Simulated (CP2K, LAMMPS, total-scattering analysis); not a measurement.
# water and methanol: how far do the levels of theory differ?

The same state point, 0.900 g/cm³ (set) and 310 K, is run in several ways, and each is turned into X-ray and neutron patterns. Composition: 32 H2O and 16 methanol; C 8.3, O 25.0, H 66.7 atom %. S(Q) is the Faber–Ziman total, Σ ci cj fi fj (Sij − 1)/⟨f⟩² + 1. Below 4 Å⁻¹ the partials are summed on each cell's reciprocal vectors and folded with a narrow Gaussian, which lowers sharp peaks; above it they are tapered transforms of g(r). In small cells such peak positions are good to about 0.1 Å⁻¹. X-rays take neutral-atom form factors, neutrons coherent lengths (C 6.6472, O 5.8037, H 6.6681 fm). Hydrogen is taken as deuterium. G(r) = 4πrρ₀[g(r) − 1] carries the resolution of a Lorch-windowed transform up to 20 Å⁻¹. The patterns are simulated, not measured. The cell is small: beyond half the box only the part of each shell inside it is counted, and low-Q values rest on few vectors.

## force field, 192 atoms

Classical molecular dynamics (LAMMPS): MMFF94-type bonds, angles, torsions and radii, charges as in the data file (Halgren, J. Comput. Chem. 17, 490 (1996)) in harmonic and 12-6 forms; SPC/E water (Berendsen, Grigera and Straatsma, J. Phys. Chem. 91, 6269 (1987)). Start: 32 H2O, 16 methanol placed at random, at 0.9 g/cm^3; overlaps pushed apart, then 5 ps at 460 K with MMFF94 bonds, angles, torsions, charges and radii (Halgren, J. Comput. Chem. 17, 490 (1996)) in harmonic and 12-6 forms; SPC/E water (Berendsen, Grigera and Straatsma, J. Phys. Chem. 91, 6269 (1987))..

It gives long averages and shows what to expect, but its forces were fitted elsewhere.

data.lmp:

```
water and methanol

192 atoms
6 atom types
144 bonds
4 bond types
144 angles
4 angle types
48 dihedrals
1 dihedral types

0 12.61920 xlo xhi
0 12.61920 ylo yhi
0 12.61920 zlo zhi

Masses

1 12.0110  # C
2 15.9990  # O
3 1.0080  # H
4 1.0080  # H
5 15.9990  # O
6 1.0080  # H

Bond Coeffs

1 363.2 1.418
2 343 1.093
3 560.9 0.972
4 1000 1

Angle Coeffs

1 56.21 108.58
2 37.13 108.84
3 57.07 106.5
4 100 109.47

Dihedral Coeffs

1 0.596 -0.276 0.346 0

Atoms # full

1 1 1 0.28000 4.2807 2.5672 8.4087 0 0 0
2 1 2 -0.68000 4.5684 3.7445 9.1405 0 0 0
3 1 3 0.00000 3.7616 1.8612 9.0611 0 0 0
4 1 3 0.00000 3.6398 2.8131 7.5584 0 0 0
5 1 3 0.00000 5.2131 2.1181 8.0580 0 0 0
6 1 4 0.40000 5.0284 4.3514 8.5361 0 0 0
[... further atoms, bonds and angles left out ...]
```

The input, in.lmp:

```
# water and methanol
units real
atom_style full
boundary p p p
bond_style harmonic
angle_style harmonic
dihedral_style opls
improper_style harmonic
special_bonds lj 0 0 0.5 coul 0 0 0.75
read_data data.lmp
neigh_modify delay 0 every 1 check yes one 4000
comm_modify cutoff 12.0
timestep 0.5
thermo_style custom step time temp pe press density
thermo_modify norm yes
# push overlapping molecules apart
pair_style soft 2.6
pair_coeff * * 0.0
variable a equal ramp(1,60)
fix ad all adapt 1 pair soft a * * v_a
velocity all create 460 13 mom yes dist gaussian
fix lim all nve/limit 0.03
fix lan all langevin 460 460 50 14 zero yes
thermo 1000
run 3000 post no
unfix ad
pair_style lj/cut/coul/long 9.0
pair_modify mix arithmetic tail yes
pair_coeff 1 1 0.0678 3.3680   # C
pair_coeff 2 2 0.0763 3.0430   # O
pair_coeff 3 3 0.0216 2.5400   # H
pair_coeff 4 4 0.0100 1.2000   # H
pair_coeff 5 5 0.1553 3.1660   # O
pair_coeff 6 6 0.0000 1.0000   # H
kspace_style pppm 1.0e-4
thermo 100
minimize 1e-5 1e-3 300 3000
reset_timestep 0
velocity all create 460 15 mom yes dist gaussian
thermo 1000
run 2000 post no
unfix lim
unfix lan
timestep 1
fix rigidw all shake 1e-5 50 0 b 4 a 4
thermo 1250
fix md all nvt temp 460 460 100
run 5000 post no
unfix md
thermo 2500
fix md all nvt temp 460 310 100
run 5000 post no
unfix md
thermo 7500
fix md all nvt temp 310 310 100
run 15000 post no
unfix md
print "== production at 310 K"
dump d all custom 400 T310.traj id type xu yu zu
dump_modify d sort id format float %.3f
thermo 1000
fix md all nvt temp 310 310 100
run 40000 post no
unfix md
undump d
write_dump all custom T310.dump id type xs ys zs modify sort id
```

```console
$ lmp -in in.lmp -log none -nocite
```

```text
[a thinned log: between the lines shown up to 5 are left out unmarked, longer gaps are marked]
LAMMPS (22 Jul 2025 - Update 4)
Reading data file ...
  orthogonal box = (0 0 0) to (12.6192 12.6192 12.6192)
  192 atoms
  orthogonal box = (0 0 0) to (12.6192 12.6192 12.6192)
  144 bonds
  144 angles
  48 dihedrals
   Step          Time           Temp          PotEng         Press         Density
         0   0              460            0.22539209     9569.6664      0.89999911
      1000   500            453.01413      1.1383665      31169.677      0.89999911
      2000   1000           446.0628       1.1701413      23864.301      0.89999911
      3000   1500           438.33187      1.1007126      29233.072      0.89999911
[... 12 lines left out ...]
  Energy initial, next-to-last, final =
[... 12 lines left out ...]
      5000   4000           420.40318     -1.7235694     -1497.2963      0.89999911
[... 12 lines left out ...]
     22500   21500          301.56949     -2.1709625     -1262.7162      0.89999911
     27000   26000          335.37818     -2.1692295      1116.9732      0.89999911
== production at 310 K (one thermo line in eight is kept)
   Step          Time           Temp          PotEng         Press         Density
     27000   26000          335.37818     -2.1692295      1117.0137      0.89999911
     35000   34000          309.85969     -2.2375324      1832.8685      0.89999911
     43000   42000          290.23089     -2.2720513      290.84826      0.89999911
     51000   50000          298.14693     -2.2015978      3118.3125      0.89999911
     59000   58000          278.94557     -2.1857452     -2482.1922      0.89999911
     67000   66000          359.53305     -2.2148777     -442.06531      0.89999911
```

It gives O–O at 2.75 Å with 3.6 O around O up to 3.40 Å, and, as the tallest of its first three X-ray maxima, one at 1.85 Å⁻¹, height 1.67.

## revPBE-D3(BJ), CP2K DZVP, 96 atoms

Ab initio molecular dynamics with CP2K (revPBE-D3(BJ), Gaussian and plane waves, DZVP-MOLOPT-SR basis, GTH potentials, 400 Ry, CSVR thermostat, no spin, fixed volume, H with the mass of D). The average runs over 0.54 ps of 96 atoms, so shells between rare elements are rough. Mean temperature 312 K, largest m.s.d. 2.43 Å², energy drift -2 meV an atom (last third less first, no steady trend); the first quarter of the run is discarded. Start: last frame of a classical run of this cell at the same density and temperature. So short a stretch relaxes bonds and nearest shells but still remembers its start.

The step of 1 fs has to resolve the fastest vibration, that of H (given the mass of D, which leaves classical structure unchanged and allows a longer step). The volume is fixed, since the run is too short for a cell to find its own. One k-point, Γ, is the usual economy for a cell of this size. Orbital transformation skips diagonalisation and needs a gap, which this system has. A dispersion term is added because semilocal functionals bind large anions and molecules too weakly, which shows as excess pressure at a given density.

md.inp:

```
&GLOBAL
  PROJECT md
  RUN_TYPE MD
  PRINT_LEVEL LOW
  WALLTIME 3249
&END GLOBAL
&FORCE_EVAL
  METHOD QUICKSTEP
  &DFT
    BASIS_SET_FILE_NAME BASIS_MOLOPT
    POTENTIAL_FILE_NAME GTH_POTENTIALS
    &MGRID
      CUTOFF 400
      REL_CUTOFF 40
    &END MGRID
    &QS
      EPS_DEFAULT 1.0E-10
      EXTRAPOLATION ASPC
      EXTRAPOLATION_ORDER 3
    &END QS
    &SCF
      SCF_GUESS ATOMIC
      EPS_SCF 5.0E-6
      IGNORE_CONVERGENCE_FAILURE
      MAX_SCF 30
      &OT
        MINIMIZER DIIS
        PRECONDITIONER FULL_SINGLE_INVERSE
      &END OT
      &OUTER_SCF
        MAX_SCF 6
        EPS_SCF 5.0E-6
      &END OUTER_SCF
      &PRINT
        &RESTART OFF
        &END RESTART
      &END PRINT
    &END SCF
    &XC
      &XC_FUNCTIONAL
        &PBE
          PARAMETRIZATION REVPBE
        &END PBE
      &END XC_FUNCTIONAL
      &VDW_POTENTIAL
        POTENTIAL_TYPE PAIR_POTENTIAL
        &PAIR_POTENTIAL
          TYPE DFTD3(BJ)
          PARAMETER_FILE_NAME dftd3.dat
          REFERENCE_FUNCTIONAL revPBE
        &END PAIR_POTENTIAL
      &END VDW_POTENTIAL
    &END XC
  &END DFT
  &SUBSYS
    &CELL
      ABC 10.0159 10.0159 10.0159
    &END CELL
    &COORD
      C 7.6101 5.8954 1.7368
      O 6.6486 5.0240 2.3237
      H 7.8224 6.7086 2.4319
      H 8.5936 5.4226 1.4643
[... 90 atom lines left out ...]
      H 1.0967 8.0898 9.8296
      H 2.6182 8.4033 0.3205
    &END COORD
    &KIND C
      BASIS_SET DZVP-MOLOPT-SR-GTH
      POTENTIAL GTH-PBE-q4
    &END KIND
    &KIND O
      BASIS_SET DZVP-MOLOPT-SR-GTH
      POTENTIAL GTH-PBE-q6
    &END KIND
    &KIND H
      BASIS_SET DZVP-MOLOPT-SR-GTH
      POTENTIAL GTH-PBE-q1
      MASS 2.014
    &END KIND
  &END SUBSYS
  STRESS_TENSOR NONE
&END FORCE_EVAL
&MOTION
  &MD
    ENSEMBLE NVT
    STEPS 6000
    TIMESTEP 1
    TEMPERATURE 310
    &THERMOSTAT
      TYPE CSVR
      &CSVR
        TIMECON 30
      &END CSVR
    &END THERMOSTAT
  &END MD
  &PRINT
    &RESTART OFF
    &END RESTART
    &RESTART_HISTORY OFF
    &END RESTART_HISTORY
  &END PRINT
&END MOTION
```

```console
$ OMP_NUM_THREADS=1 mpirun -n 8 cp2k.psmp -i md.inp
```

```text
[a thinned log: between the lines shown up to 5 are left out unmarked, longer gaps are marked]
DBCSR| CPU Multiplication driver                                           BLAS (U)
 DBCSR| Multrec recursion limit                                              512 (U)
 DBCSR| Multiplication stack size                                           1000 (D)
 DBCSR| Maximum elements for images                                    UNLIMITED (U)
 DBCSR| Multiplicative factor virtual images                                   1 (U)
 DBCSR| Use multiplication densification                                       T (D)
 DBCSR| Multiplication size stacks                                             3 (U)
 DBCSR| Use memory pool for CPU allocation                                     F (U)
 DBCSR| Number of 3D layers                                               SINGLE (U)
 DBCSR| Use MPI memory allocation                                              F (U)
 DBCSR| Use RMA algorithm                                                      F (U)
 DBCSR| Use Communication thread                                               T (U)
 DBCSR| Communication thread load                                             87 (D)
 DBCSR| MPI: My process id                                                     0
[... 407 lines left out ...]
 MD| ---------------------------------------------------------------------------
 MD|                                          Instantaneous             Averages
 MD| CPU time per MD step [s]                      4.517843             4.482052
 MD| Energy drift per atom [K]          -0.126910289301E+01  -0.563319318345E+00
 MD| Potential energy [hartree]         -0.469212884292E+03  -0.469212534215E+03
 MD| Kinetic energy [hartree]            0.127709029530E+00   0.142225433775E+00
 MD| Temperature [K]                             282.998413           315.166219
 MD| ***************************************************************************
 MD| Estimated peak process memory after this step [MiB]                     321

 ----------------------------
```

Time and hardware: 54 min on 8 threads of Arm Neoverse V2 (shared host), peak memory 2.5 GiB.

It gives O–O at 2.81 Å with 3.3 O around O up to 3.40 Å, and, as the tallest of its first three X-ray maxima, one at 1.79 Å⁻¹, height 2.44; the mean temperature over the averaged part was 312 K. 

## Side by side

Neighbours are counted to one cutoff for all runs.

| level | first clear X-ray maximum (Å⁻¹) | its height (X-ray) | first clear neutron maximum (Å⁻¹) | its height (neutron) | O–O (Å) | O around O to 3.4 Å | C–C (Å) | state | largest m.s.d. (Å²) | pressure (GPa) | D of O (10⁻⁹ m²/s) | averaged (ps) | s a step |
| --- | --- | --- | --- | --- | --- | --- | --- | --- | --- | --- | --- | --- | --- |
| force field, 192 atoms | 1.85 | 1.67 | 1.80 | 1.67 | 2.75 | 3.56 | 4.07 | liquid | 48.0 | 0.0 | 1.8 | 40.0 | < 0.01 |
| revPBE-D3(BJ), CP2K DZVP, 96 atoms | 1.79 | 2.44 | 1.80 | 2.00 | 2.81 | 3.29 | 4.09 | liquid | 2.4 | - | - | 0.5 | 4.5 |

neutron S(Q):

```csv
Q (Å⁻¹),"force field, 192 atoms","revPBE-D3(BJ), CP2K DZVP, 96 atoms"
1.2,0.66,0.65
1.5,1.27,1.01
1.8,1.67,2.00
2.1,1.36,1.43
2.4,1.07,1.07
2.7,0.93,0.89
3.0,0.84,0.89
3.3,0.82,0.86
3.6,0.86,0.90
3.9,0.89,0.85
4.2,0.89,0.87
4.5,0.88,0.85
4.8,0.84,0.80
5.1,0.81,0.80
5.4,0.83,0.84
5.7,0.86,0.89
6.0,0.91,0.94
6.3,0.98,1.00
6.6,1.04,1.05
6.9,1.11,1.10
7.2,1.16,1.14
7.5,1.19,1.16
7.8,1.19,1.16
8.1,1.15,1.13
8.4,1.11,1.10
```

Seconds a step are on shared machines: revPBE-D3(BJ), CP2K DZVP, 96 atoms: 8 threads of Arm Neoverse V2, on a shared host.

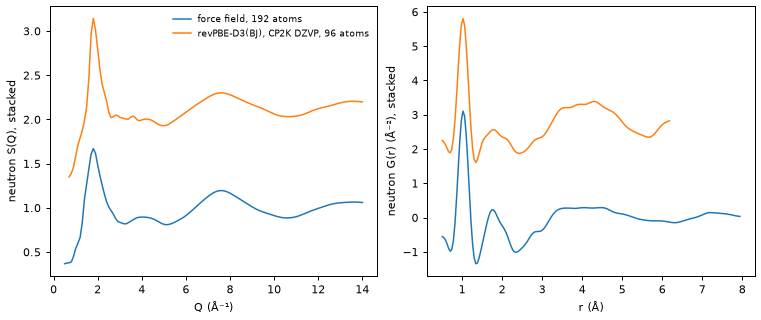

**Reading.** In the last run, revPBE-D3(BJ), CP2K DZVP, 96 atoms: Distances within molecules give the sharpest pair functions, and with hydrogen they rule the neutron S(Q) at high Q: O–H 0.98 Å, C–H 1.10 Å, C–O 1.45 Å and H–H 1.55 Å (first peaks only). On the last frame 80 % of the H on O, N or F point at an acceptor of another molecule or at an anion within hydrogen-bond range (2.35 Å to O, N, F; 2.85 Å to Cl, Br, I). The O–O distance spans 2.75 to 2.81 Å, shortest with force field, 192 atoms. The shortest ab initio average is 0.5 ps, of 96 atoms, so first peaks may scatter by a few hundredths of an Å (a rough guess, not an estimate from the runs), while looser contacts, low-Q peak heights and D are far less certain. Runs this short still remember their start, which hides part of the difference between levels. No measurement is cited here, so these runs show how far they differ and can't say which is right.

[Logs are printed without paths, hosts, clocks, repeated set-up lines and the standing remarks that a program may print on its own settings, such as how far it seeks lower states.]

[The MMFF94 radii named for the starting cell were scaled by 0.96; in molecules described by MMFF94, hydrogen bound to N, O or S took a small fixed 12-6 site in their place.]
